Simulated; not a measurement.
# Magnetic state of Ni3Sn2S2 from several starts

Wanted: the moments of Ni3Sn2S2 and the energy of each order that was tried.

Main program and level: unnamed code; PBE; plane-wave spin-polarised DFT, collinear, default PAW files, self-consistent single point.

## Step 1: The structure

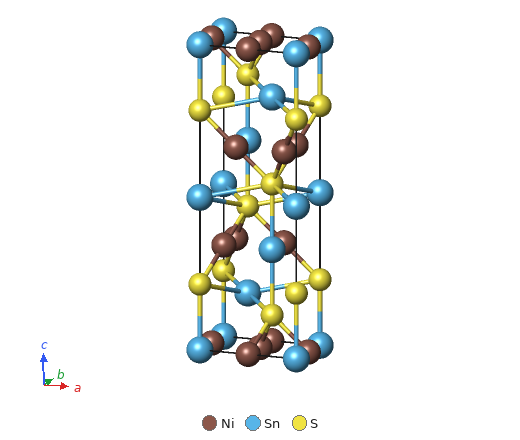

Start, viewed slightly off an axis; nickel brown, tin blue, sulfur yellow. This picture shows the conventional cell, with its axes. Bonds to atoms that aren't drawn are left out. Some periodic images of atoms are drawn too.

As a file:

```cif
data_structure
_symmetry_space_group_name_H-M 'R-3m:H'
_symmetry_Int_Tables_number 166
_cell_length_a 5.4594
_cell_length_b 5.4594
_cell_length_c 13.1686
_cell_angle_alpha 90.000
_cell_angle_beta 90.000
_cell_angle_gamma 120.000
_cell_volume 339.91
loop_
_atom_site_label
_atom_site_type_symbol
_atom_site_symmetry_multiplicity
_atom_site_Wyckoff_symbol
_atom_site_fract_x
_atom_site_fract_y
_atom_site_fract_z
_atom_site_occupancy
Ni1 Ni 9 e 0.00000 0.50000 0.00000 1
Sn1 Sn 3 b 0.33333 0.66667 0.16667 1
Sn2 Sn 3 a 0.00000 0.00000 0.00000 1
S1 S 6 c 0.33333 0.66667 0.88167 1
```

## Step 2: Order 1, typed as ferro +++

The first start has every moment pointing the same way.

The input, input.yaml:

```yaml
crystal:
  lattice:
    - [2.72972395, 1.5760068573, 4.3895359142]
    - [-2.72972395, 1.5760068573, 4.3895359142]
    - [0.0, -3.1520137147, 4.3895359142]
  atoms:
    - { symbol: Ni, position: [0.0, 0.5, 0.5], spin: 1.0 }
    - { symbol: Ni, position: [0.5, 0.0, 0.5], spin: 1.0 }
    - { symbol: Ni, position: [0.5, 0.5, 0.0], spin: 1.0 }
    - { symbol: Sn, position: [0.5, 0.5, 0.5] }
    - { symbol: Sn, position: [0.0, 0.0, 0.0] }
    - { symbol: S, position: [0.215, 0.215, 0.215] }
    - { symbol: S, position: [0.785, 0.785, 0.785] }
magnetization:
  spin_polarized: true
kpoints:
  mp_grid: { grid: [8, 8, 8] }
hamiltonian:
  xc: pbe
scf:
  occupations: { method: fermi_dirac, width: 0.1 }
  lower_state_search: "off"
checkpoint:
  write: ground.run
  compress: false
  write_wavefunctions: false
  write_every: 100000
```

Launch:

```
$ dft run input.yaml --threads 4 --pin off --max-ram 8192MiB --backend cpu --events-out ev --progress --plain --runs-dir out
```

Numbers of over 12 decimals in the logs are rounded to 6 here.

Output:

```text
Engine: dft, aarch64-unknown-linux-gnu
Pseudopotentials: kind: paw
Pseudopotential: Ni, paw, valence charge 18, recommended cutoff 420 eV (normal), Ni.paw
Pseudopotential: Sn, paw, valence charge 14, recommended cutoff 420 eV (normal), Sn.paw
Pseudopotential: S, paw, valence charge 6, recommended cutoff 420 eV (normal), S.paw
Functional definition: PBE
  parameter kappa = 0.804
  parameter beta = 0.066725
  exchange = pbe_x(kappa = kappa, mu = beta*pi^2/3)
  correlation = pbe_c(beta = beta)
Crystal: 7 atoms, lattice volume = 113.304 Å³
Basis set: ecut = 420 eV, 2193 PW (Γ)
Bands: 59, of which v1, the nominal top of the filled ones, is band 47 counted from 1 (46 counted from 0)
Symmetry: 12 space group operations
Space group: R-3m (ITA 166), of the structure as read, at distance tolerance 4.8e-5 Å
Magnetic group: BNS 166.97 (UNI 1327), of the structure as read, at distance tolerance 4.8e-5 Å
k-points: 65 of 512
Non-local potential: Ni, projectors of the file, l = 0: 3, l = 1: 2, l = 2: 3, l = 3: 1
Non-local potential: Sn, projectors of the file, l = 0: 2, l = 1: 2, l = 2: 2, l = 3: 2
Non-local potential: S, projectors of the file, l = 0: 2, l = 1: 2, l = 2: 2
PAW form: soft (Blöchl's): semilocal exchange-correlation on the pseudo side does not see the compensation charge
PAW one-centre angular grid: Ni, 590 points (default); XC on 64 Gauss nodes
PAW one-centre angular grid: Sn, 590 points (default); XC on 64 Gauss nodes
PAW one-centre angular grid: S, 110 points (default); XC on 64 Gauss nodes
Initial density: superposition of atomic densities (chi_scale 0.1, normalization cell, long waves kept (reshape's long-wave potential 0.01 eV rms))
Starting moments: Σ|m| = 3 μB on 3 of 7 sites
Initial wavefunctions: pseudopotential atomic-orbital guess
Functional: x = pbe(κ = 0.804, μ = 0.219515), c = pbe(β = 0.066725)
SCF iter   1: F=—  HF=-31383.097395 eV  |F-HF|=—  |Δ(HF+E_count)|=         —  Δρ=1.81e-1 (↑5.73e-2 ↓1.81e-1)  dr2=6.03e1  dr2_m=4.27e0  M=0.302 μB ∫|m|=0.441 μB  β_m=0.30  ethr=3.10e-3  ⟨swp⟩=7.3  Hψ=30687  notcnv=0  defer=97
preconditioner: auto → Kerker (q_TF=auto, 2.645 Å⁻¹)  [metal: Δε(μ)=0.024 eV  Ē_g=14.062 eV  σ=0.100 eV  W_gap=0.06  n_scr=26 (ndim 8)  ℏωp=29.2 eV  f_vac=0.000  D(μ)=2.30/eV (n_scr^D=14)]
spin=Collinear: Kerker preconditioning applied to the charge; magnetization (m = ρ↑ − ρ↓) channel mixes plain (no charge-response kernel on spin).
SCF iter   2: F=—  HF=-31376.284604 eV  |F-HF|=—  |Δ(HF+E_count)|=    6.81e0  Δρ=5.58e-2 (↑5.58e-2 ↓3.39e-2)  dr2=4.06e0  dr2_m=1.32e0  M=0.593 μB ∫|m|=0.805 μB  β_m=0.30  ethr=3.10e-3  ⟨swp⟩=3.5  Hψ=17638  notcnv=0  defer=514
SCF iter   3: F=—  HF=-31375.378731 eV  |F-HF|=—  |Δ(HF+E_count)|=   9.06e-1  Δρ=4.60e-2 (↑2.33e-2 ↓4.60e-2)  dr2=4.78e0  dr2_m=9.40e-1  M=0.430 μB ∫|m|=0.616 μB  β_m=0.30  ethr=3.10e-3  ⟨swp⟩=2.2  Hψ=12074  notcnv=0  defer=470
SCF iter   4: F=—  HF=-31374.708640 eV  |F-HF|=—  |Δ(HF+E_count)|=   6.70e-1  Δρ=5.22e-2 (↑5.22e-2 ↓2.61e-2)  dr2=5.36e0  dr2_m=2.02e-1  M=0.680 μB ∫|m|=0.884 μB  β_m=0.30  ethr=3.10e-3  ⟨swp⟩=3.1  Hψ=13029  notcnv=0  defer=475
SCF iter   5: F=—  HF=-31374.337478 eV  |F-HF|=—  |Δ(HF+E_count)|=   3.71e-1  Δρ=1.91e-2 (↑1.55e-2 ↓1.91e-2)  dr2=1.56e-1  dr2_m=2.96e-1  M=0.445 μB ∫|m|=0.624 μB  β_m=0.30  ethr=3.10e-3  ⟨swp⟩=2.7  Hψ=10072  notcnv=0  defer=339
SCF iter   6: F=—  HF=-31374.355719 eV  |F-HF|=—  |Δ(HF+E_count)|=   1.82e-2  Δρ=2.28e-2 (↑2.28e-2 ↓3.40e-3)  dr2=6.08e-1  dr2_m=1.38e-1  M=0.467 μB ∫|m|=0.632 μB  β_m=0.30  ethr=1.66e-4  ⟨swp⟩=2.3  Hψ=11593  notcnv=0  defer=341
SCF iter   7: F=—  HF=-31374.295476 eV  |F-HF|=—  |Δ(HF+E_count)|=   6.02e-2  Δρ=1.29e-2 (↑9.77e-3 ↓1.29e-2)  dr2=1.02e-2  dr2_m=1.31e-1  M=0.368 μB ∫|m|=0.515 μB  β_m=0.30  ethr=1.66e-4  ⟨swp⟩=2.0  Hψ=11149  notcnv=0  defer=391
SCF iter   8: F=—  HF=-31374.321812 eV  |F-HF|=—  |Δ(HF+E_count)|=   2.63e-2  Δρ=1.02e-2 (↑1.02e-2 ↓8.38e-3)  dr2=8.05e-3  dr2_m=8.93e-2  M=0.329 μB ∫|m|=0.462 μB  β_m=0.30  ethr=1.08e-5  ⟨swp⟩=2.3  Hψ=13920  notcnv=0  defer=391
Mixer restart at iter 8: flushing history
spin-set hold released at iteration 8 (site moments contracting): the magnetisation degrees of freedom join the quasi-Newton model from the next iteration; the mixer history was flushed
SCF iter   9: F=—  HF=-31374.327356 eV  |F-HF|=—  |Δ(HF+E_count)|=   5.54e-3  Δρ=1.02e-2 (↑6.05e-3 ↓1.02e-2)  dr2=1.14e-2  dr2_m=6.78e-2  M=0.282 μB ∫|m|=0.401 μB  β_m=0.65  ethr=8.57e-6  ⟨swp⟩=2.2  Hψ=11338  notcnv=0  defer=391
[...]
SCF iter  11: F=—  HF=-31374.342143 eV  |F-HF|=—  |Δ(HF+E_count)|=   4.36e-3  Δρ=3.25e-3 (↑3.25e-3 ↓1.37e-3)  dr2=2.99e-3  dr2_m=5.45e-3  M=0.107 μB ∫|m|=0.155 μB  β_m=0.91  ethr=8.57e-6  ⟨swp⟩=1.5  Hψ=9401  notcnv=0  defer=391
SCF iter  12: F=—  HF=-31374.344201 eV  |F-HF|=—  |Δ(HF+E_count)|=   2.06e-3  Δρ=1.25e-3 (↑1.25e-3 ↓9.22e-4)  dr2=3.78e-3  dr2_m=3.61e-5  M=0.012 μB ∫|m|=0.017 μB  β_m=0.83  ethr=3.18e-6  ⟨swp⟩=2.0  Hψ=9844  notcnv=0  defer=391
SCF iter  13: F=—  HF=-31374.343782 eV  |F-HF|=—  |Δ(HF+E_count)|=   4.19e-4  Δρ=2.18e-4 (↑2.18e-4 ↓1.57e-4)  dr2=1.10e-4  dr2_m=2.57e-6  M=0.001 μB ∫|m|=0.002 μB  β_m=0.92  ethr=3.18e-6  ⟨swp⟩=2.0  Hψ=9228  notcnv=0  defer=390
SCF iter  14: F=—  HF=-31374.343777 eV  |F-HF|=—  |Δ(HF+E_count)|=   4.88e-6  Δρ=1.24e-4 (↑6.80e-5 ↓1.24e-4)  dr2=3.06e-5  dr2_m=1.49e-6  M=0.002 μB ∫|m|=0.004 μB  β_m=0.96  ethr=1.17e-7  ⟨swp⟩=1.2  Hψ=7797  notcnv=0  defer=387
SCF iter  15: F=—  HF=-31374.343776 eV  |F-HF|=—  |Δ(HF+E_count)|=   5.73e-7  Δρ=9.53e-6 (↑8.45e-6 ↓9.53e-6)  dr2=2.35e-7  dr2_m=4.00e-9  M=0.000 μB ∫|m|=0.000 μB  β_m=0.88  ethr=3.25e-8  ⟨swp⟩=1.5  Hψ=8115  notcnv=0  defer=387
iter 16 did not close the SCF: its close was put off for a magnetic moment that had not settled (scf_convergence_deferred on its scf_iter line)
SCF iter  16: F=-31374.343776 eV  HF=-31374.343776 eV  |F-HF|=3.16e-9  |Δ(HF+E_count)|=   1.45e-8  Δρ=2.01e-6 (↑2.01e-6 ↓1.47e-6)  dr2=6.69e-9  dr2_m=1.97e-9  M=-0.000 μB ∫|m|=0.000 μB  β_m=0.94  ethr=1.06e-10  ⟨swp⟩=3.0  Hψ=20165  notcnv=0
iter 17 did not close the SCF: its close was put off for a magnetic moment that had not settled (scf_convergence_deferred on its scf_iter line)
SCF iter  17: F=-31374.343776 eV  HF=-31374.343776 eV  |F-HF|=3.46e-10  |Δ(HF+E_count)|=  6.04e-10  Δρ=7.65e-7 (↑7.65e-7 ↓2.78e-7)  dr2=5.66e-10  dr2_m=1.93e-10  M=0.000 μB ∫|m|=0.000 μB  β_m=0.97  ethr=7.11e-12  ⟨swp⟩=1.5  Hψ=20375  notcnv=0
SCF iter  18: F=-31374.343776 eV  HF=-31374.343776 eV  |F-HF|=2.18e-11  |Δ(HF+E_count)|=  7.28e-12  Δρ=1.20e-7 (↑1.20e-7 ↓8.02e-8)  dr2=4.75e-11  dr2_m=2.70e-12  M=-0.000 μB ∫|m|=0.000 μB  ethr=1.00e-12  ⟨swp⟩=1.6  Hψ=18133  notcnv=0
WARN: the starting moments were not kept: the SCF closed with an absolute magnetisation of 1.9e-6 μB, where they sum to 3 μB in size (3 sites). That is at most 0.1 of that sum. Measured as dr2_m measures the in/out step, that magnetisation stands 6.4e-13 eV from none, at or under the dr2_threshold of 1.0e-7 eV: it is no larger than a step whose dr2_m would equal this threshold. The system may hold no moment; this SCF [...]
SCF 1 converged in 18 iterations: F = -31374.343776 eV  dr2 = 4.75e-11
  greatest PAW one-centre occupation: 1.001 electrons in one spin orbital (limit 2), on the Ni atom at site 2 (counted from 0), in its partial waves of l = 1
SCF converged after 18 iterations
Magnetization: -0.0000 μB (47.0000 up, 47.0000 down)
Absolute magnetization: 0.0000 μB (∫|ρ↑−ρ↓|, with the PAW one-centre terms)
Spin contamination: 0.0000 ħ² per cell (⟨S²⟩ above its minimum at these occupations)
Per-site moments (μB) at R_I (Å): [(1.9646357764816807e-7, 0.914230), (1.964635774191442e-7, 0.914230), (1.964635777227314e-7, 0.914230), (-6.459711634793692e-8, 1.114575), (2.2209599478330198e-9, 1.126011), (-1.5406921530218121e-7, 0.914230), (-1.5406921529426776e-7, 0.914230)]
Free energy (F): -31374.343776 eV
Harris-Foulkes:  -31374.343776 eV  (|F-HF|=2.18e-11)
Internal energy: -31374.219455 eV  (E = F + TS)
E sigma→0 (E₀):  -31374.281616 eV
Entropy (-TS):   -0.124321 eV (-17.760 meV/atom)
Fermi energy:    13.309883 eV
--- Per-component energies (eV) ---
  E_band       = -1151.308368
  E_kinetic    = 1443.823942
  E_local      = -15906.848717  (includes V_loc(G=0)·N_el)
  E_nonlocal   = 1913.063287
  E_hartree    = 7208.521519
  E_xc         = -1215.237843
  E_vxc        = -697.287117  (∫ρ·V_xc dr)
  E_paw        = -14376.110178  (= ΣΔE_a)
  E_vpaw       = -2321.105213  (= ΣTr[D̂ρ^β])
  E_aug_tail   = 0.001623  (compensation charges beyond the density's cutoff)
  E_ewald      = -10441.433089
  E_smearing   = -0.124321  (= −TS)
  E_closure    = 0.000000  (closes the sum)
  Σ components = -31374.343776   (vs F -31374.343776, Δ=0.00e0)
```

Elapsed: 24 s, on 4 threads of Arm Neoverse V1, shared host; peak memory 0.88 GiB; 90 s of CPU time.

The site moment vanishes on all atoms.

The run ends non-magnetic by the rule used here (no moment over 0.15 μB; the largest is 0.000).

## Step 3: Order 2, typed as antiferro q=(1/2,1/2,1/2) +−+−−+

Wavevectors q are in fractions of the reciprocal vectors of the first cell as typed.

Now an order with opposed moments, at the same cutoff and smearing.

The cell is doubled to 14 atoms to hold this order.

The input, input.yaml:

```yaml
crystal:
  lattice:
    - [5.4594479, 3.1520137146, 8.7790718284]
    - [0.0, 3.1520137146, 8.7790718284]
    - [2.72972395, -1.5760068574, 8.7790718284]
  atoms:
    - { symbol: Ni, position: [0.5, 0.5, 0.5], spin: 1.0 }
    - { symbol: Ni, position: [0.0, 0.5, 0.5], spin: -1.0 }
    - { symbol: Ni, position: [0.0, 0.0, 0.5], spin: 1.0 }
    - { symbol: Ni, position: [0.5, 0.0, 0.5], spin: -1.0 }
    - { symbol: Ni, position: [0.0, 0.5, 0.0], spin: -1.0 }
    - { symbol: Ni, position: [0.5, 0.5, 0.0], spin: 1.0 }
    - { symbol: Sn, position: [0.75, 0.5, 0.5] }
    - { symbol: Sn, position: [0.25, 0.5, 0.5] }
    - { symbol: Sn, position: [0.0, 0.0, 0.0] }
    - { symbol: Sn, position: [0.5, 0.0, 0.0] }
    - { symbol: S, position: [0.8925, 0.215, 0.215] }
    - { symbol: S, position: [0.3925, 0.215, 0.215] }
    - { symbol: S, position: [0.6075, 0.785, 0.785] }
    - { symbol: S, position: [0.1075, 0.785, 0.785] }
magnetization:
  spin_polarized: true
kpoints:
  mp_grid: { grid: [4, 8, 8] }
hamiltonian:
  xc: pbe
scf:
  occupations: { method: fermi_dirac, width: 0.1 }
  lower_state_search: "off"
checkpoint:
  write: ground.run
  compress: false
  write_wavefunctions: false
  write_every: 100000
output:
  write_density: true
  write_potential: true
  elf: true
  volumetric_format: npy
```

Output:

```text
basis.fft_grid_basis auto: the FFT boxes are laid along the combinations [[1, -1, 0], [0, 1, 0], [0, -1, 1]] of the cell's own vectors, 5.459, 9.328 and 5.459 Å long. The dense box has 40×64×40 points. Along the cell's own vectors, as sized, it would have 75×64×64, 3.00 times as many. basis.fft_grid_basis: typed keeps the cell's own vectors: state it where this run's energies or levels are differenced outside the eng [...]
[...]
Crystal: 14 atoms, lattice volume = 226.609 Å³
Basis set: ecut = 420 eV, 4403 PW (Γ), FFT grids on a1−a2, a2, −a2+a3
Bands: 117, of which v1, the nominal top of the filled ones, is band 94 counted from 1 (93 counted from 0)
Symmetry: 4 space group operations
[...]
k-points: 78 of 256
[...]
Starting moments: Σ|m| = 6 μB on 6 of 14 sites
Starting magnetic order: antiferromagnet; a translation exchanges its spin sublattices: spin-degenerate at every k-point
[...]
SCF iter   1: F=—  HF=-62766.206384 eV  |F-HF|=—  |Δ(HF+E_count)|=         —  Δρ=1.34e-1 (↑1.34e-1 ↓1.34e-1)  dr2=1.21e2  dr2_m=8.52e0  M=0.000 μB ∫|m|=0.827 μB  β_m=0.30  ethr=3.10e-3  ⟨swp⟩=5.2  Hψ=33058  notcnv=0  defer=402
[...]
SCF iter  18: F=-62748.687541 eV  HF=-62748.687541 eV  |F-HF|=1.53e-8  |Δ(HF+E_count)|=  5.75e-10  Δρ=1.44e-6 (↑1.44e-6 ↓1.44e-6)  dr2=1.53e-8  dr2_m=3.36e-11  M=0.000 μB ∫|m|=0.000 μB  ethr=3.68e-12  ⟨swp⟩=2.0  Hψ=23670  notcnv=0
[...]
SCF 1 converged in 18 iterations: F = -62748.687541 eV  dr2 = 1.53e-8
[...]
SCF converged after 18 iterations
Magnetization: 0.0000 μB (94.0000 up, 94.0000 down)
Absolute magnetization: 0.0000 μB (∫|ρ↑−ρ↓|, with the PAW one-centre terms)
[...]
Per-site moments (μB) at R_I (Å): [(6.929296469582354e-7, 0.914230), (-6.929296469582355e-7, 0.914230), (6.929296468534865e-7, 0.914230), (-6.929296468534872e-7, 0.914230), (2.4179596435917806e-6, 0.914230), (-2.417959643591781e-6, 0.914230), (3.072635337645451e-17, 1.114575), (-3.0725987396768205e-17, 1.114575), (2.4001505078965692e-8, 1.126011), (-2.4001505078965692e-8, 1.126011), (6.960136981619422e-8, 0.914230), (-6.960136981619411e-8, 0.914230), (-6.960136981935573e-8, 0.914230), (6.960136981935528e-8, 0.914230)]
Free energy (F): -62748.687541 eV
[...]
Internal energy: -62748.438900 eV  (E = F + TS)
E sigma→0 (E₀):  -62748.563220 eV
Entropy (-TS):   -0.248641 eV (-17.760 meV/atom)
Fermi energy:    13.309877 eV
[...]
--- Band table (eV; the first three rows and the last of 156) ---
  k-point 0 ↑: bands = [... 90 lower, 12.8517, 12.8944, 12.8944, 12.9008, 12.9008, 13.0522, 13.0522, 13.3919, ... 19 higher]
  k-point 1 ↑: bands = [... 90 lower, 12.6373, 12.8198, 12.8735, 12.9668, 13.0887, 13.3019, 13.5108, 13.5207, ... 19 higher]
  k-point 2 ↑: bands = [... 90 lower, 12.7554, 12.8163, 12.8437, 13.2129, 13.2150, 13.6989, 14.2659, 14.3922, ... 19 higher]
  k-point 77 ↓: bands = [... 90 lower, 12.5761, 12.5761, 13.2235, 13.2235, 13.2235, 13.2235, 13.3220, 13.3220, ... 19 higher]
```

The job ended after 78 s (4 threads; peak memory 2.5 GiB).

The site moment vanishes on all atoms.

The run ends non-magnetic by the rule used here (no moment over 0.15 μB; the largest is 0.000).

## Step 4: Summary of results

```yaml
lowest_state_found: non-magnetic
starts_that_kept_a_moment: 0 of 2
```

What this shows: None of the 2 starts keeps a moment, so these runs find no magnetism at this level; orders in larger cells may still exist. The runs' energies spread over under 0.001 meV an atom.

**Limits.** Only free energies at a smearing of 0.1 eV are compared; with states at the Fermi level the differences shift at zero width. Only 1 distinct end states were reached, which is no proof of the ground state: further patterns and wavevectors are not in the ranking. The cell is a database entry; whether it is the phase that this substance takes at low temperature was not checked, so the results belong to this structure alone. The program's own search for lower states was off in the run that this rests on. This state has no gap, for one spin at least. Whether the real crystal is a metal was not checked: correlation or a distortion that this level or cell lacks can open a gap in such compounds.

[Logs and program files are shortened in this print: banners, set-up blocks, solver, clock and traceback lines can be left out without a mark of their own.]

[Logs are printed without paths, hosts, clocks, repeated set-up lines and the standing remarks that a program may print on its own settings, such as how far it seeks lower states.]

[Hosts, paths, dates, database ids (printed as entryN), source tags and the programs' standing remarks are cut or masked in the printed files.]

[Where a cell is said to come from a database of computed structures, the database is the Materials Project.]
